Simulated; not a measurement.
# TiC: thermal expansion from first principles

TiC, cubic, space group Fm3̄m (No. 225), a = 4.333 Å. Computed with PBE phonons from the program in the quasi-harmonic approximation.

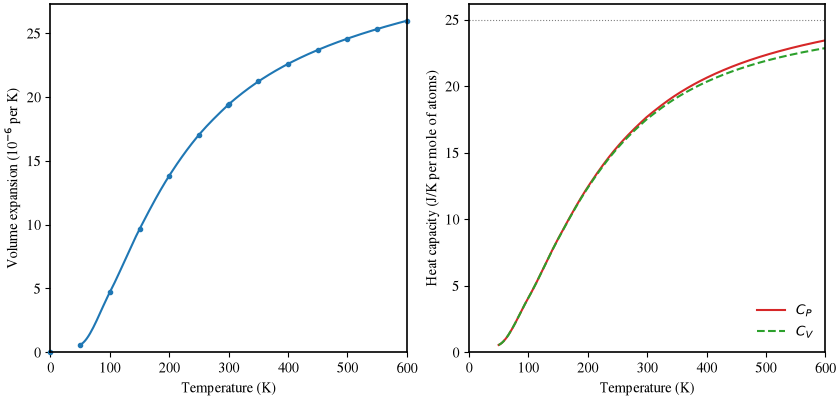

At 300 K the volume grows by 19.4 × 10⁻⁶ per kelvin, which is 6.5 × 10⁻⁶ for a length. At 600 K the heat capacity at constant pressure exceeds that at constant volume by 0.6 J/K per mole of atoms. These are quasi-harmonic values: phonons at several volumes, no other anharmonic effects.

Measured cost: 11 min on 8 threads of Arm Neoverse V2, shared host (DFPT phonons and thermal expansion, PBE, TiC, 2 atoms, k-mesh 16×16×16, cutoff 487.2 eV, q-mesh 4×4×4).
